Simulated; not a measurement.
## Ba2PF (model structure): what the settings do to the optical spectrum

Aim: to see which settings the spectrum of Ba2PF (model structure) depends on, and what each costs. The cell was made here by substitution or stacking, whether or not such a phase is known. It was built so: All Cl replaced by F and N replaced by P in the R-3m structure of Ba2NCl.

Program: an electronic-structure code. Level of theory: DFT, PBE, plane-wave PAW, default files, scalar-relativistic, independent-particle optical response without local fields. Results are calculated unless marked as measured.

### Step 1. The structure

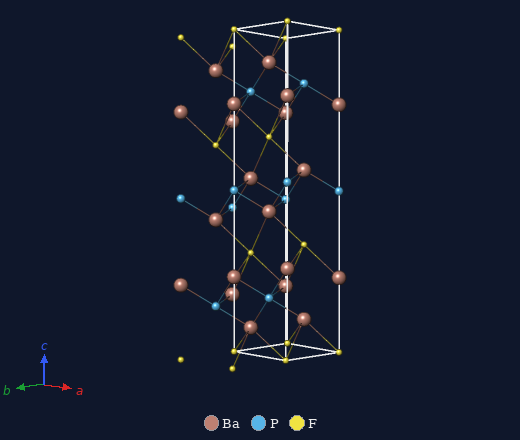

The cell as given, from a free direction (barium pink, phosphorus blue, fluorine yellow). 1×2×1 cells are drawn. This picture shows the conventional cell, with its axes. Bonds to atoms that aren't drawn are left out. Some periodic images of atoms are drawn too.

### Step 2. Relaxation

Spectra hang on bond lengths, so the cell is first brought to its minimum.

This step: DFT, PBE, plane-wave PAW, default files, scalar-relativistic, relaxation.

File input.yaml:

```yaml
crystal:
  lattice:
    - [2.03837759, 1.17685785, 7.54520794]
    - [-2.03837759, 1.17685785, 7.54520794]
    - [0.0, -2.3537157, 7.54520794]
  atoms:
    - { symbol: Ba, position: [0.76854418, 0.76854418, 0.76854418] }
    - { symbol: Ba, position: [0.23145582, 0.23145582, 0.23145582] }
    - { symbol: P, position: [0.5, 0.5, 0.5] }
    - { symbol: F, position: [0.0, 0.0, 0.0] }
kpoints:
  mp_grid: { grid: [7, 7, 7] }
scf:
  occupations: { method: fermi_dirac, width: 0.05 }
hamiltonian:
  xc: pbe
  pseudopotentials: { kind: paw }
output:
  forces: true
  stress: true
relax:
  f_tol: 0.02
  max_steps: 50
  cell: {}
```

On the command line:

```
$ dft run input.yaml --threads 2 --pin off --max-ram 5120MiB --backend cpu --events-out ev --progress --plain --runs-dir out
```

Numbers of over 12 decimals in the logs are rounded to 6 here.

The program printed:

```text
[...]
cell:  # Å, volume = 119.8387 Å³
    - [2.255601, 1.302272, 6.799576]
    - [-2.255601, 1.302272, 6.799576]
    - [4.325130220560592e-18, -2.604544, 6.799576]
  atoms:
    - { symbol: Ba, position: [0.748134, 0.748134, 0.748134] }
    - { symbol: Ba, position: [0.251866, 0.251866, 0.251866] }
    - { symbol: P, position: [0.5, 0.5, 0.5] }
    - { symbol: F, position: [-4.442543854664153e-19, -4.442543854664156e-19, -4.442543854664155e-19] }
[key lines of the parts left out:]
SCF converged after 6 iterations
Free energy (F): -13468.427921 eV
Fermi energy:    7.512923 eV
P = ⅓ Tr σ = 0.0032 GPa (0.032 kbar)
```

Wall time 12 s (2 threads of AMD EPYC 9R45, shared host); peak memory 0.51 GiB.

The steps of the relaxation:

```tsv
step	energy less that of the first step (eV)	largest force component (eV/Å)	pressure (GPa)	volume (Å³)
1	0.0000	5.1596	17.64	108.60
2	-1.8774	2.0818	6.73	114.87
3	-2.4607	0.7080	2.13	118.70
4	-2.5860	0.3187	0.35	120.10
5	-2.6021	0.0379	-0.17	119.63
6	-2.6043	0.0012	-0.09	118.80
7	-2.6046	0.0019	-0.01	118.44
8*	-2.6454	0.0033	0.49	118.44
9	-2.6497	0.0208	0.12	119.53
10	-2.6496	0.0008	0.00	119.84
11*	-2.6508	0.0009	0.00	119.84
```

Relaxation steps marked * repeat the geometry before them on a plane-wave basis chosen anew for their cell, so energy and pressure can jump there.

Forces are held to the 12 operations that the run works with; a distortion that breaks them can't arise in this run.

```tsv
conventional cell, symmetrised	before	after	change
a (Å)	4.077	4.511	+10.7 %
b (Å)	4.077	4.511	+10.7 %
c (Å)	22.636	20.399	-9.9 %
volume (Å³/atom)	27.15	29.96	+10.3 %
```

The atoms that moved most (Å, as changes of fractional coordinates times the final cell):

```tsv
atom	dx	dy	dz	length
Ba1	0.000	0.000	-0.416	0.416
Ba2	0.000	0.000	0.416	0.416
```

The relaxation ends with a largest force component of 9.1e-4 eV/Å and a pressure of 0.00 GPa.

### Step 3. Spectrum

The spectrum is a sum over vertical transitions between filled and empty bands at the fixed density, so many empty bands are needed.

This step: DFT, PBE, plane-wave PAW, default files, scalar-relativistic, independent-particle optical response without local fields.

File input.yaml:

```yaml
crystal:
  lattice:
    - [2.2556008724, 1.3022717709, 6.7995755881]
    - [-2.2556008724, 1.3022717709, 6.7995755881]
    - [0.0, -2.6045435417, 6.7995755881]
  atoms:
    - { symbol: Ba, position: [0.7481342326, 0.7481342326, 0.7481342326] }
    - { symbol: Ba, position: [0.2518657674, 0.2518657674, 0.2518657674] }
    - { symbol: P, position: [0.5, 0.5, 0.5] }
    - { symbol: F, position: [0.0, 0.0, 0.0] }
kpoints:
  mp_grid: { grid: [6, 6, 6] }
scf:
  occupations: { method: fixed }
hamiltonian:
  xc: pbe
  pseudopotentials: { kind: paw }
output:
  optics:
    e_range: [0, 25]
    de: 0.05
    sigma: 0.1
    nscf_kmesh: { grid: [8, 8, 8] }
    bands: auto
```

The program printed:

```text
[...]
Crystal: 4 atoms, lattice volume = 119.839 Å³
Basis set: ecut = 420 eV, 2345 PW (Γ), FFT grids on a1−a3, a2−a3, a3
Bands: 20, of which v1, the nominal top of the filled ones, is band 16 counted from 1 (15 counted from 0)
[...]
k-points: 32 of 216
[...]
SCF 1 converged in 11 iterations: F = -13468.427680 eV  dr2 = 1.91e-12
[...]
SCF converged after 11 iterations
Free energy (F): -13468.427680 eV
[...]
Fermi energy:    6.861037 eV
[...]
(head of the table of spectra)
# eps_inf(xx yy zz) = 7.003815 7.003815 7.175177
# eps_inf_bands = all
# eps_inf_summed_bands(xx yy zz) = 6.982464 6.982464 7.153776
# eps_inf_completed(xx yy zz) = 7.003815 7.003815 7.175177
# k_sum = mesh_cells
# eps2_relative_error = 0.0016
# eps_inf_relative_error = 0.0037
# f_sum_n_eff(xx yy zz) = 26.844544 26.844544 26.870463 of n_electrons = 32.000000
# f_sum_n_eff_momentum_only(xx yy zz) = 24.782928 24.782928 24.733151
# n_bands = 80
# n_bands_set_by = photon_energy
# valid_up_to_ev = 26.317020
# evaluated_top_ev = 57.250000
# all_electron_strengths = true
# band_completion = completed
# lanczos_steps = 10
# wanted_up_to_ev = 24.944636
# change_inside_cells = 0.0004 (estimated)
```

Elapsed: 44 s, on 2 threads; peak memory 2 GiB; 86 s of CPU time.

Numbers from this step:

* electronic dielectric constant ε∞, mean over x, y and z (by symmetry where fewer were run): 7.061
* absorption onset, first axis (α over 10⁴ cm⁻¹, or the direct gap if that lies higher): 1.183 eV
* main peak of Im epsilon, first axis: 5.119 eV
* photocurrent from vertical transitions in a film 500 nm thick on a perfect mirror (two passes), AM1.5G, no front reflection, all carriers collected: 40.55 mA/cm²
* least direct gap on the mesh: 1.183 eV
* bands summed: 80
* spectra valid up to: 26.32 eV
* program's estimate of the k-sum error in Im epsilon: 0.16 %
* electrons in the f-sum: 26.84

The Im ε has structure finer than the step of the table below, so its rows give means over 2 eV, whole bins alone (the curve runs from 0 to 25 eV). Peaks (eV: height): E ∥ x or y 2.5: 5.34, 3.6: 5.70, 5.1: 6.09, 16.6: 2.75; E ∥ z 3.2: 12.1, 4.8: 6.48, 6.5: 5.66, 15.7: 3.09.

Table of Im ε by photon energy; means over each step:

```tsv
photon energy (eV)	E ∥ x or y	E ∥ z
2	3.42	3.68
4	5.18	6.84
6	5.11	3.78
8	1.83	1.64
10	0.996	0.995
12	0.820	0.835
14	1.25	1.42
16	2.07	2.33
18	2.03	1.72
20	1.22	1.13
22	0.423	0.531
24	0.292	0.325
```

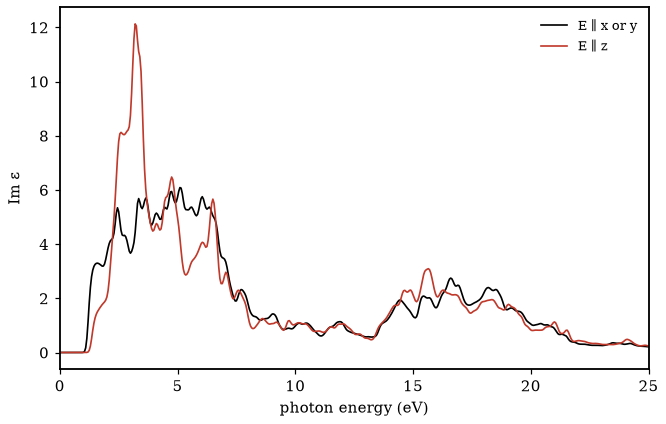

Im ε, plotted against photon energy.

### Step 4. Volume, -10 %

How does the response follow a deformation of the cell?

input.yaml: that of step 3 with these lines changed.

```diff
@@ -2,5 +2,5 @@
   lattice:
-    - [2.2556008724, 1.3022717709, 6.7995755881]
-    - [-2.2556008724, 1.3022717709, 6.7995755881]
-    - [0.0, -2.6045435417, 6.7995755881]
+    - [2.1777586982, 1.2573295706, 6.5649180501]
+    - [-2.1777586982, 1.2573295706, 6.5649180501]
+    - [0.0, -2.5146591413, 6.5649180501]
   atoms:
```

The program printed:

```text
[...]
Crystal: 4 atoms, lattice volume = 107.855 Å³
Basis set: ecut = 420 eV, 2139 PW (Γ), FFT grids on a1−a3, a2−a3, a3
Bands: 20, of which v1, the nominal top of the filled ones, is band 16 counted from 1 (15 counted from 0)
[...]
k-points: 32 of 216
[...]
SCF 1 converged in 11 iterations: F = -13468.250794 eV  dr2 = 2.18e-12
[...]
SCF converged after 11 iterations
Free energy (F): -13468.250794 eV
[...]
Fermi energy:    7.878790 eV
[...]
(head of the table of spectra)
# eps_inf(xx yy zz) = 7.358718 7.358718 7.360108
# eps_inf_bands = all
# eps_inf_summed_bands(xx yy zz) = 7.338106 7.338106 7.339476
# eps_inf_completed(xx yy zz) = 7.358718 7.358718 7.360108
# k_sum = mesh_cells
# eps2_relative_error = 0.0019
# eps_inf_relative_error = 0.0037
# f_sum_n_eff(xx yy zz) = 27.135846 27.135846 27.169252 of n_electrons = 32.000000
# f_sum_n_eff_momentum_only(xx yy zz) = 25.048630 25.048630 25.007112
# n_bands = 80
# n_bands_set_by = photon_energy
# valid_up_to_ev = 28.102679
# evaluated_top_ev = 59.050000
# all_electron_strengths = true
# band_completion = completed
# lanczos_steps = 9
# wanted_up_to_ev = 26.293955
# change_inside_cells = 0.0004 (estimated)
```

The job ended after 37 s (2 threads; peak memory 1.9 GiB; 73 s of CPU time).

This step gave:

```
electronic dielectric constant ε∞, mean over x, y and z (by symmetry where fewer were run)                                                          : 7.359
absorption onset, first axis (α over 10⁴ cm⁻¹, or the direct gap if that lies higher)                                                               : 1.060 eV
main peak of Im epsilon, first axis                                                                                                                 : 5.097 eV
photocurrent from vertical transitions in a film 500 nm thick on a perfect mirror (two passes), AM1.5G, no front reflection, all carriers collected : 44.98 mA/cm²
least direct gap on the mesh                                                                                                                        : 1.060 eV
spectra valid up to                                                                                                                                 : 28.10 eV
program's estimate of the k-sum error in Im epsilon                                                                                                 : 0.19 %
electrons in the f-sum                                                                                                                              : 27.14
```

The atoms keep their fractional positions in the strained cell; they aren't relaxed.

The Im ε, E ∥ x or y has structure finer than the step of the table below, so its rows give means over 2 eV, whole bins alone (the curve runs from 0 to 25 eV). Peaks (eV: height): base run 2.5: 5.34, 3.6: 5.70, 5.1: 6.09, 16.6: 2.75; volume, -10 % 2.8: 5.09, 3.6: 5.93, 5.1: 6.56, 14.6: 2.23, 16.8: 2.73.

The runs together, line E ∥ x or y. The Im ε, E ∥ x or y by photon energy; means over each step:

```tsv
photon energy (eV)	base run	volume, -10 %
2	3.42	3.27
4	5.18	5.08
6	5.11	5.47
8	1.83	2.74
10	0.996	1.36
12	0.820	0.975
14	1.25	1.65
16	2.07	2.18
18	2.03	1.85
20	1.22	1.29
22	0.423	0.683
24	0.292	0.292
```

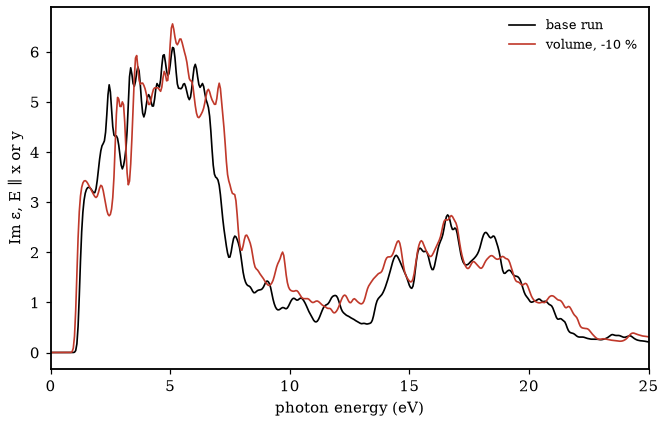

Im ε, E ∥ x or y, plotted against photon energy.

ε∞ goes from 7.06 to 7.36, the least direct gap goes from 1.18 to 1.06 eV, the onset goes from 1.18 to 1.06 eV and the main peak goes from 5.12 to 5.10 eV, at about the same cost.

### Step 5. Sum at the mesh points, 8×8×8

How good is the plain sum over mesh points?

input.yaml: that of step 4 with these lines changed.

```diff
@@ -2,5 +2,5 @@
   lattice:
-    - [2.1777586982, 1.2573295706, 6.5649180501]
-    - [-2.1777586982, 1.2573295706, 6.5649180501]
-    - [0.0, -2.5146591413, 6.5649180501]
+    - [2.2556008724, 1.3022717709, 6.7995755881]
+    - [-2.2556008724, 1.3022717709, 6.7995755881]
+    - [0.0, -2.6045435417, 6.7995755881]
   atoms:
@@ -23,2 +23,3 @@
     nscf_kmesh: { grid: [8, 8, 8] }
+    kdotp_interpolation: "off"
     bands: auto
```

The program printed:

```text
[...]
Crystal: 4 atoms, lattice volume = 119.839 Å³
Basis set: ecut = 420 eV, 2345 PW (Γ), FFT grids on a1−a3, a2−a3, a3
Bands: 20, of which v1, the nominal top of the filled ones, is band 16 counted from 1 (15 counted from 0)
[...]
k-points: 32 of 216
[...]
SCF 1 converged in 11 iterations: F = -13468.427680 eV  dr2 = 1.91e-12
[...]
SCF converged after 11 iterations
Free energy (F): -13468.427680 eV
[...]
Fermi energy:    6.861037 eV
[...]
(head of the table of spectra)
# eps_inf(xx yy zz) = 7.035837 7.035837 7.173186
# eps_inf_bands = all
# eps_inf_summed_bands(xx yy zz) = 7.014487 7.014487 7.151786
# eps_inf_completed(xx yy zz) = 7.035837 7.035837 7.173186
# k_sum = mesh_points (output.optics.kdotp_interpolation: off)
# eps_inf_relative_error = 0.0076
# f_sum_n_eff(xx yy zz) = 26.843745 26.843745 26.870131 of n_electrons = 32.000000
# f_sum_n_eff_momentum_only(xx yy zz) = 24.787197 24.787197 24.735068
# n_bands = 80
# n_bands_set_by = photon_energy
# valid_up_to_ev = 26.317020
# evaluated_top_ev = 57.150000
# all_electron_strengths = true
# band_completion = completed
# lanczos_steps = 10
# wanted_up_to_ev = 24.944636
```

Elapsed: 13 s, on 2 threads; peak memory 0.81 GiB.

This step gave:

- electronic dielectric constant ε∞, mean over x, y and z (by symmetry where fewer were run): 7.082
- least direct gap on the mesh: 1.183 eV
- spectra valid up to: 26.32 eV
- electrons in the f-sum: 26.84

The sum runs over mesh points 0.20 Å⁻¹ apart with no interpolation, so peaks are partly noise of the mesh and static values carry its error.

The Im ε, E ∥ x or y has structure finer than the step of the table below, so its rows give means over 1 eV, whole bins alone (the curve runs from 0 to 25 eV). Peaks (eV: height): base run 2.5: 5.34, 3.6: 5.70, 5.1: 6.09, 16.6: 2.75; sum at the mesh points, 8×8×8 1.8: 4.72, 2.5: 5.57, 3.3: 5.99, 3.6: 5.87, 5.0: 6.09, 5.6: 5.68, 6.1: 5.88.

The runs together, line E ∥ x or y. The Im ε, E ∥ x or y by photon energy; means over each step:

```tsv
photon energy (eV)	base run	sum at the mesh points, 8×8×8
1	0.838	0.909
2	3.87	3.86
3	4.52	4.51
4	5.15	5.17
5	5.63	5.57
6	5.34	5.34
7	3.35	3.40
8	1.76	1.75
9	1.21	1.21
10	0.973	0.969
11	0.808	0.825
12	0.948	0.951
13	0.616	0.613
14	1.38	1.38
15	1.66	1.67
16	2.01	2.00
17	2.24	2.22
18	2.13	2.15
19	1.78	1.78
20	1.16	1.16
21	0.843	0.838
22	0.363	0.366
23	0.281	0.285
24	0.319	0.317
```

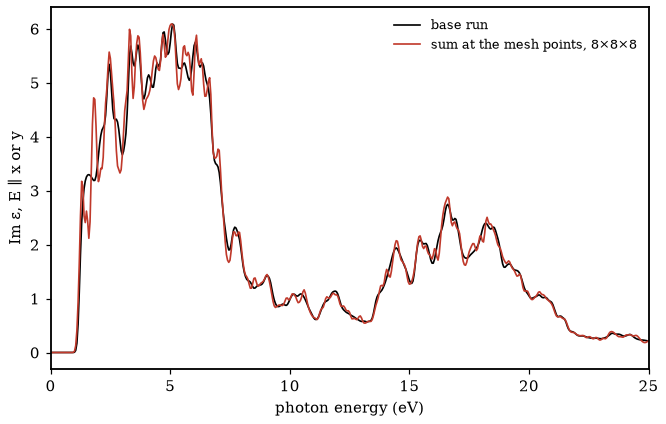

Im ε, E ∥ x or y against photon energy.

ε∞ goes from 7.06 to 7.08 and the least direct gap stays at 1.18 eV, in 30 % of the base run's time.

### Step 6. Functional revpbe

The geometry of step 3 again, with the functional changed.

This step: DFT, revPBE, plane-wave PAW, default files, scalar-relativistic, independent-particle optical response without local fields.

input.yaml: that of step 5 with these lines changed.

```diff
@@ -15,3 +15,3 @@
 hamiltonian:
-  xc: pbe
+  xc: revpbe
   pseudopotentials: { kind: paw }
@@ -23,3 +23,2 @@
     nscf_kmesh: { grid: [8, 8, 8] }
-    kdotp_interpolation: "off"
     bands: auto
```

Total energies of two functionals don't compare.

The program printed:

```text
[...]
Crystal: 4 atoms, lattice volume = 119.839 Å³
Basis set: ecut = 420 eV, 2345 PW (Γ), FFT grids on a1−a3, a2−a3, a3
Bands: 20, of which v1, the nominal top of the filled ones, is band 16 counted from 1 (15 counted from 0)
[...]
k-points: 32 of 216
[...]
SCF 1 converged in 11 iterations: F = -13485.987621 eV  dr2 = 2.88e-12
[...]
SCF converged after 11 iterations
Free energy (F): -13485.987621 eV
[...]
Fermi energy:    6.962696 eV
[...]
(head of the table of spectra)
# eps_inf(xx yy zz) = 6.705286 6.705286 6.824551
# eps_inf_bands = all
# eps_inf_summed_bands(xx yy zz) = 6.683894 6.683894 6.803124
# eps_inf_completed(xx yy zz) = 6.705286 6.705286 6.824551
# k_sum = mesh_cells
# eps2_relative_error = 0.0018
# eps_inf_relative_error = 0.0037
# f_sum_n_eff(xx yy zz) = 26.848989 26.848989 26.876305 of n_electrons = 32.000000
# f_sum_n_eff_momentum_only(xx yy zz) = 24.768677 24.768677 24.719258
# n_bands = 80
# n_bands_set_by = photon_energy
# valid_up_to_ev = 26.405339
# evaluated_top_ev = 57.400000
# all_electron_strengths = true
# band_completion = completed
# lanczos_steps = 10
# wanted_up_to_ev = 24.944636
# change_inside_cells = 0.0004 (estimated)
```

It took 43 s on 2 threads; peak memory 2 GiB.

Read-outs, printed or worked out from the files:

- electronic dielectric constant ε∞, mean over x, y and z (by symmetry where fewer were run): 6.745
- absorption onset, first axis (α over 10⁴ cm⁻¹, or the direct gap if that lies higher): 1.266 eV
- main peak of Im epsilon, first axis: 5.192 eV
- photocurrent from vertical transitions in a film 500 nm thick on a perfect mirror (two passes), AM1.5G, no front reflection, all carriers collected: 36.68 mA/cm²
- least direct gap on the mesh: 1.266 eV
- spectra valid up to: 26.41 eV
- program's estimate of the k-sum error in Im epsilon: 0.18 %
- electrons in the f-sum: 26.85

The Im ε, E ∥ x or y has structure finer than the step of the table below, so its rows give means over 1 eV, whole bins alone (the curve runs from 0 to 25 eV). Peaks (eV: height): base run 2.5: 5.34, 3.6: 5.70, 5.1: 6.09, 16.6: 2.75; functional revpbe 2.6: 5.03, 3.8: 5.53, 5.2: 6.16, 16.7: 2.77.

The runs together, line E ∥ x or y. The Im ε, E ∥ x or y by photon energy; means over each step:

```tsv
photon energy (eV)	base run	functional revpbe
1	0.838	0.533
2	3.87	3.41
3	4.52	4.46
4	5.15	5.11
5	5.63	5.72
6	5.34	5.32
7	3.35	3.33
8	1.76	1.80
9	1.21	1.23
10	0.973	0.953
11	0.808	0.812
12	0.948	0.960
13	0.616	0.590
14	1.38	1.18
15	1.66	1.62
16	2.01	1.99
17	2.24	2.38
18	2.13	2.12
19	1.78	1.83
20	1.16	1.19
21	0.843	0.866
22	0.363	0.385
23	0.281	0.281
24	0.319	0.334
```

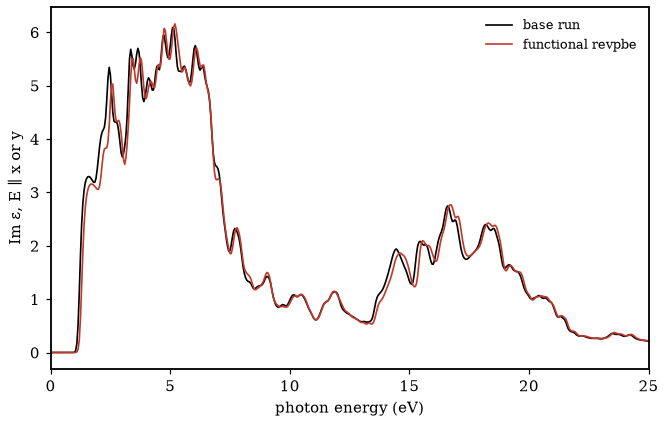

Im ε, E ∥ x or y against photon energy.

ε∞ goes from 7.06 to 6.75, the least direct gap goes from 1.18 to 1.27 eV, the onset goes from 1.18 to 1.27 eV and the main peak goes from 5.12 to 5.19 eV, at about the same cost.

(Part 1 of 2 ends here.)

[Logs are printed without paths, hosts, clocks, repeated set-up lines and the standing remarks that a program may print on its own settings, such as how far it seeks lower states.]

[Hosts, paths, dates, database ids (printed as entryN), source tags and the programs' standing remarks are cut or masked in the printed files.]
